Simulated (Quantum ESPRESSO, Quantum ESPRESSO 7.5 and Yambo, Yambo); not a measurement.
## How the form of the self-energy moves the gap of AlN (F-43m)

How much does the gap of AlN (F-43m) depend on the approximation to the self-energy?

Main program and level: Quantum ESPRESSO 7.5 and Yambo 5.3.0; PBE and many-body steps on it, plane waves.

## 1. Starting point

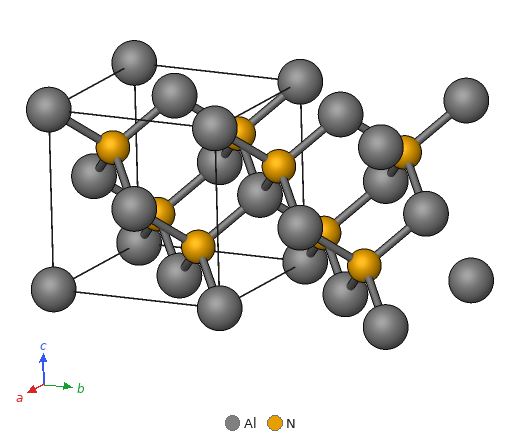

The starting structure, seen slightly off an axis (aluminium grey, nitrogen orange). 1×2×1 cells are drawn. This picture shows the conventional cell, with its axes. Bonds to atoms that aren't drawn are left out. Some periodic images of atoms are drawn too.

As a file:

```cif
data_structure
_symmetry_space_group_name_H-M 'P 1'
_symmetry_Int_Tables_number 1
_cell_length_a 3.0886
_cell_length_b 3.0886
_cell_length_c 3.0886
_cell_angle_alpha 60.000
_cell_angle_beta 60.000
_cell_angle_gamma 60.000
_cell_volume 20.83
loop_
_atom_site_label
_atom_site_type_symbol
_atom_site_fract_x
_atom_site_fract_y
_atom_site_fract_z
_atom_site_occupancy
Al1 Al 0.00000 0.00000 0.00000 1
N2 N 0.75000 0.75000 0.75000 1
```

The cell and positions are those that the Materials Project relaxed with its own functionals (PBE, PBE+U or r2SCAN), kept fixed. This is not the form that AlN usually takes at ambient conditions.

## 2. Empty states on the mesh, 6×6×6 mesh, 137 bands

This step: Quantum ESPRESSO 7.5; DFT, PBE, plane waves, norm-conserving pseudopotentials.

The sums over transitions need many empty states on a uniform mesh; this step solves for them.

File pw.in:

```
&control
  calculation = 'nscf'
  prefix = 'x'
  outdir = 'o'
  pseudo_dir = 'pseudo'
/
&system
  ibrav = 0
  nat = 2
  ntyp = 2
  ecutwfc = 72.0
  nbnd = 137
  force_symmorphic = .true.
/
&electrons
  conv_thr = 1e-9
  electron_maxstep = 80
  diago_full_acc = .true.
  diago_thr_init = 5e-6
/
ATOMIC_SPECIES
  Al 26.982 Al.upf
  N 14.007 N.upf
CELL_PARAMETERS angstrom
  -0.0000000000 2.1839935596 2.1839935596
  2.1839935596 -0.0000000000 2.1839935596
  2.1839935596 2.1839935596 -0.0000000000
ATOMIC_POSITIONS crystal
  Al 0.0000000000 0.0000000000 0.0000000000
  N 0.7500000000 0.7500000000 0.7500000000
K_POINTS automatic
  6 6 6 0 0 0
```

Command:

```sh
> OMP_NUM_THREADS=1 mpirun -n 8 pw.x -nk 4 -in pw.in > pw.out
```

Output:

```text
Program PWSCF v.7.5 starts

     This program is part of the open-source Quantum ESPRESSO suite
     for quantum simulation of materials; please cite
         "P. Giannozzi et al., J. Phys.:Condens. Matter 21 395502 (2009);
         "P. Giannozzi et al., J. Phys.:Condens. Matter 29 465901 (2017);
         "P. Giannozzi et al., J. Chem. Phys. 152 154105 (2020);
     in publications or presentations arising from this work. More details at

     Atomic positions and unit cell read from directory:
     o/x.save/

     Message from routine setup:
[...]
188.9542

          k = 0.2357 0.2357-0.2357 (  1441 PWs)   bands (ev):

[...]
123.8230 125.4479 126.5484 126.5484 130.2660 130.2660 132.8234 135.6875
     [... 6 further rows ...]
   182.9314 183.3522 183.3522 183.5931 183.9710 183.9710 186.3226 186.9665
   188.7147

          k =-0.3536-0.3536 0.3536 (  1458 PWs)   bands (ev):

     [... further k-points ...]

     highest occupied, lowest unoccupied level (ev):     6.9565   10.2814

     XML data file, pseudopotentials, collected wavefunctions

=------------------------------------------------------------------------------=
   JOB DONE.
=------------------------------------------------------------------------------=
```

Run time: 4.6 s. Hardware: 8 MPI ranks of Arm Neoverse V1, shared host; peak memory 0.42 GiB.

This step gave:

- gap: 3.325 eV
- k of the valence top: 0, 0, 0
- k of the conduction bottom: 0, -0.5, -0.5
- least direct gap: 4.192 eV
- k points computed: 16
- lowest point of the top converged band, above the valence top: 176.4953 eV

On this mesh the gap is 3.325 eV.

The density comes from a self-consistent run that is not shown.

## 3. Conversion and set-up

This step: Yambo 5.3.0; conversion and set-up on PBE, plane waves, norm-conserving pseudopotentials.

The states are converted to the many-body program's format and the q mesh is built.

Command:

```sh
> (cd o/x.save; p2y > p2y.log; mv SAVE ../..); yambo > setup.log
```

Output:

```text
 Yambo, version 5.3.0

 [02] CORE Variables Setup
 =========================

  [02.01] Unit cells
  ==================

  Cell kind             :  FCC
  Atoms in the cell     :  Al  N
  number of Al atoms    :  1
  number of N  atoms    :  1

  List of atomic masses
  Mass of Al    :  26.98200
  Mass of N     :  14.00700

  List of atomic coordinates    : [cc]
  Al1       :  0.000000  0.000000  0.000000  order 1
  N1       :  6.190725  6.190725  6.190725  order 2

  Alat factors          :  4.127150  4.127150  4.127150 [a.u.]
  Direct lattice volume :  140.5985 [a.u.]
[...]
Q [ 1]         [rlu]:  0.000000  0.000000  0.000000
 Q [ 2]         [rlu]:  0.37242E-17  0.37242E-17  0.16667
 Q [ 3]         [rlu]:  0.74483E-17  0.74483E-17  0.33333
[...]
Q [ 8]         [rlu]:  0.10596E-16  0.16667     -0.33333
 Q [ 9]         [rlu]: -0.74483E-17  0.16667     -0.16667
 Q [10]         [rlu]:  0.22848E-17  0.33333      0.33333
     [... 4 further rows ...]
 Q [15]         [rlu]:  0.166667  0.333333 -0.333333
 Q [16]         [rlu]:  0.166667 -0.500000 -0.333333

  [03.01] X indexes
  =================

   [03.01.01] Sigma indexes
   ========================

 [06] Game Over & Game summary
```

## 4. G0W0, Godby-Needs plasmon pole

G0W0 replaces the xc potential by the self-energy, built once from these orbitals. Only a window of levels is corrected, while the sums run over the empty bands that the input names.

This step: G0W0 on PBE, plane waves, norm-conserving pseudopotentials.

File gw2.in:

```
HF_and_locXC
gw0
dyson
ppa
em1d
rim_cut
RandQpts= 1000000
RandGvec= 1 RL
EXXRLvcs= 72 Ry
VXCRLvcs= 288 Ry
Chimod= "HARTREE"
% BndsRnXp
 1 | 58 |
%
NGsBlkXp= 10.5 Ry
% LongDrXp
 1 | 1 | 1 |
%
% GbndRnge
 1 | 58 |
%
DysSolver= "n"
ExtendOut
PPAPntXp= 27.21138 eV
% QPkrange
 1 | 1 | 3 | 6 |
 13 | 13 | 3 | 6 |
%
```

Command:

```sh
> OMP_NUM_THREADS=1 mpirun -n 8 yambo -F gw2.in -J gw2 -C gw2 > gw2.log
```

Output:

```text
 Yambo, version 5.3.0

 [02] CORE Variables Setup
 =========================

  [... cell, symmetries and grids as in the set-up ...]

  [02.05] Energies & Occupations
  ==============================

  [X] === General ===
  [X] Electronic Temperature                        :  0.000000  0.000000 [eV K]
  [X] Bosonic    Temperature                        :  0.000000  0.000000 [eV K]
  [X] Finite Temperature mode                       : no
  [X] El. density                                   :  0.38398E+24 [cm-3]
  [X] Fermi Level                                   :  6.956541 [eV]

  [X] === Gaps and Widths ===
  [X] Conduction Band Min                           :  3.324859 [eV]
  [X] Valence Band Max                              :  0.000000 [eV]
  [X] Filled Bands                                  :   4
  [X] Empty Bands                                   :    5  137
  [X] Direct Gap                                    :  4.192097 [eV]
  [X] Direct Gap localized at k                     :  1
  [X] Indirect Gap                                  :  3.324859 [eV]
  [X] Indirect Gap between kpts                     :   1  13
  [X] Last valence band width                       :  2.503466 [eV]
  [X] 1st conduction band width                     :  4.659018 [eV]

 [03] Transferred momenta grid and indexing
 ==========================================

 IBZ Q-points                                      :  16
 BZ  Q-points                                      :  216

 K/Q-points units:
 rlu = crystal or reduced units; cc = cartesian coordinates; iku = interal k-units

 Q [ 1]         [rlu]:  0.000000  0.000000  0.000000
 Q [ 2]         [rlu]:  0.37242E-17  0.37242E-17  0.16667
 Q [ 3]         [rlu]:  0.74483E-17  0.74483E-17  0.33333
 Q [ 4]         [rlu]:  0.10596E-16  0.10596E-16 -0.50000
 Q [ 5]         [rlu]:  0.11424E-17  0.16667      0.16667
 Q [ 6]         [rlu]:  0.37242E-17  0.16667      0.33333
 Q [ 7]         [rlu]:  0.16156E-16  0.16667      0.50000
 Q [ 8]         [rlu]:  0.10596E-16  0.16667     -0.33333
 Q [ 9]         [rlu]: -0.74483E-17  0.16667     -0.16667
 Q [10]         [rlu]:  0.22848E-17  0.33333      0.33333
     [... 4 further rows ...]
 Q [15]         [rlu]:  0.166667  0.333333 -0.333333
 Q [16]         [rlu]:  0.166667 -0.500000 -0.333333

 [04] Coloumb potential Random Integration (RIM)
 ===============================================

  [04.01] RIM initialization
  ==========================

  * Diagonal components only detected *

  8 x (sBL volume)        :  0.065342 [a.u.]
  sBZ random points       :  1000000
  Points outside the sBZ  :   7996195
  RL volume               :  1.764245 [a.u.]
  Integrated volume       :  1.765085 [a.u.]

  [04.02] RIM integrals
  =====================

  Gamma point sphere radius             :  0.073060 [a.u.]
  Points outside the sphere             :   799659
  [Int_sBZ(q=0) 1/q^2]*(Vol_sBZ)^(-1/3) =:  7.764404
                                 should be <:  7.795600

  Summary of Coulomb integrals for non-metallic bands |Q|[au] RIM/Bare

  Q [1] 0.100000E-4 0.995998 * Q [2] 0.219740 1.065683
  Q [5] 0.253734 1.065194 * Q [9] 0.358834 1.026119
  Q [6] 0.420770 1.019967 * Q [3] 0.439480 1.017314
  Q [10] 0.507468 1.014132 * Q [8] 0.553000 1.010838
  Q [14] 0.567366 1.011005 * Q [7] 0.621518 1.009135
  Q [11] 0.659220 1.008371 * Q [4] 0.659220 1.007575
  Q [12] 0.717668 1.006648 * Q [15] 0.750555 1.006102
  Q [13] 0.761202 1.005892 * Q [16] 0.802377 1.005337

 [WARNING] [Xp] User bands 1-58 break level degeneracy

 [05] Dipoles
 ============

  [05.01] Setup: observables and procedures
  =========================================

 [06] Dynamic Dielectric Matrix (PPA)
 ====================================

 [SLK-Inversion]  Pools        :  2
 [SLK-Inversion]  BLACS grid   :  2  2

 [WR./gw2//ndb.pp]---------------------------------------------------------------
  Brillouin Zone Q/K grids (IBZ/BZ)                :   16  216   16  216
  RL vectors                                       :  1989 [WF]
  Coulomb cutoff potential                         : none
  Electronic Temperature                           :  0.000000 [K]
  Bosonic    Temperature                           :  0.000000 [K]
  PPA    diel. fun.  energies                      : Perdew, Burke & Ernzerhof(X)+Perdew, Burke & Ernzerhof(C)
  wavefunctions                                    : Perdew, Burke & Ernzerhof(X)+Perdew, Burke & Ernzerhof(C)
  Global Gauge                                     : length
  X matrix size                                    :   89
  X band range                                     :    1   58
  X e/h energy range                               : -1.000000 -1.000000 [eV]
  X Time ordering                                  : R
  X Hxc Kernel                                     : HARTREE
  X Drude frequency                                :  0.000000  0.000000
  X poles                                          :  100.0000 [o/o]
  RL vectors in the sum                            :  1989
  [r,Vnl] included                                 : yes
  Field direction                                  :  0.577350E-5  0.577350E-5  0.577350E-5
  BZ energy Double Grid                            : no
  BZ energy DbGd points                            : 0
  BZ Q point size factor                           : -1.000000
  X Optical Averaged directions                    : none

 [07] Local Exchange-Correlation + Non-Local Fock
 ================================================

 [VXC] Plane waves :  11575
 [EXS] Plane waves :  1471

 QP @ state[ 1 ] K range:  1  1
 QP @ state[ 1 ] b range:   3   6
 QP @ state[ 2 ] K range:  13  13
 QP @ state[ 2 ] b range:   3   6

 [xc] Functional : Perdew, Burke & Ernzerhof(X)+Perdew, Burke & Ernzerhof(C)
 [xc] LIBXC used to calculate xc functional
  PP Number of Atomic Species                      :  2
  NLCC RL compoments                               :  11575
  PP Number of Atomic Species                      :  2
  NLCC RL compoments                               :  11575

 [xc] E_xc :  -3.456492 [Ha]
      E_xc :  -6.912984 [Ry]

  Local XC kind (lXC) : Perdew, Burke & Ernzerhof(X)+Perdew, Burke & Ernzerhof(C)
  Non-Local XC kind (nlXC) : Hartree-Fock

  Corrections @ K [1] :  [eV]
 <3|nlXC|3> = -20.91664 -0.42373E-17 <3|lXC|3> = -16.95948 -0.37763E-15
 <4|nlXC|4> = -20.91667  0.11681E-17 <4|lXC|4> = -16.95948  0.82608E-16
 <5|nlXC|5> = -8.110821  0.45392E-17 <5|lXC|5> = -12.53146 -0.18882E-15
 <6|nlXC|6> = -4.110383  0.56734E-18 <6|lXC|6> = -9.891617 -0.94416E-16

  Corrections @ K [13] :  [eV]
 <3|nlXC|3> = -20.07499 -0.14891E-16 <3|lXC|3> = -15.43180  0.28323E-15
 <4|nlXC|4> = -20.07499  0.21775E-17 <4|lXC|4> = -15.43180  0.94404E-16
 <5|nlXC|5> = -5.063808  0.24078E-18 <5|lXC|5> = -9.205519 -0.70807E-16
 <6|nlXC|6> = -4.411374  0.79479E-18 <6|lXC|6> = -9.460530  0.94404E-16

 [08] Dyson equation: Newton solver
 ==================================

  [08.01] G0W0 (W PPA)
  ====================

  [  GW  ] Bands range     :    1   58
  [GW/PPA] G damping       :  0.100000 [eV]

  QP @ state[ 1 ] K range:  1  1
  QP @ state[ 1 ] b range:   3   6
  QP @ state[ 2 ] K range:  13  13
  QP @ state[ 2 ] b range:   3   6

   Sc/G bands                                       :    1   58
   Sc/G damping                                     :  0.100000 ev
   Sc bands terminator                              : no
   Sx RL components                                 :  1471

   QP @ state[ 1 ] K range                          :  1  1
   QP @ state[ 1 ] b range                          :   3   6
   QP @ state[ 2 ] K range                          :  13  13
   QP @ state[ 2 ] b range                          :   3   6
   GF energies kind                                 : Perdew, Burke & Ernzerhof(X)+Perdew, Burke & Ernzerhof(C)
   GF WF`s kind                                     : Perdew, Burke & Ernzerhof(X)+Perdew, Burke & Ernzerhof(C)
   Xs energies kind                                 : Perdew, Burke & Ernzerhof(X)+Perdew, Burke & Ernzerhof(C)
   Xs WF`s kind                                     : Perdew, Burke & Ernzerhof(X)+Perdew, Burke & Ernzerhof(C)

 [11] Game Over & Game summary
```

This step gave:

```
G0W0 gap on the points computed              : 4.396 eV
starting gap on the mesh                     : 3.325 eV
k of the valence top                         : 0, 0, 0
k of the conduction bottom                   : 0, -0.5, -0.5
least direct G0W0 gap on the computed points : 5.525 eV
Z at the valence top                         : 0.7929
Z at the conduction bottom                   : 0.8394
```

The gap on the mesh goes from 3.32 eV to 4.40 eV, a correction of +1.07 eV.

[end of part 1 of 2]

[Paths, hosts, dates, memory and timing lines, banners, echoed tables and standing remarks are left out of the program output.]

[Logs are printed without paths, hosts, clocks, repeated set-up lines and the standing remarks that a program may print on its own settings, such as how far it seeks lower states.]

[Runs of the session that timed out or met a known fault of the program may be left out.]

[Hosts, paths, dates, database ids (printed as entryN), source tags and the programs' standing remarks are cut or masked in the printed files.]
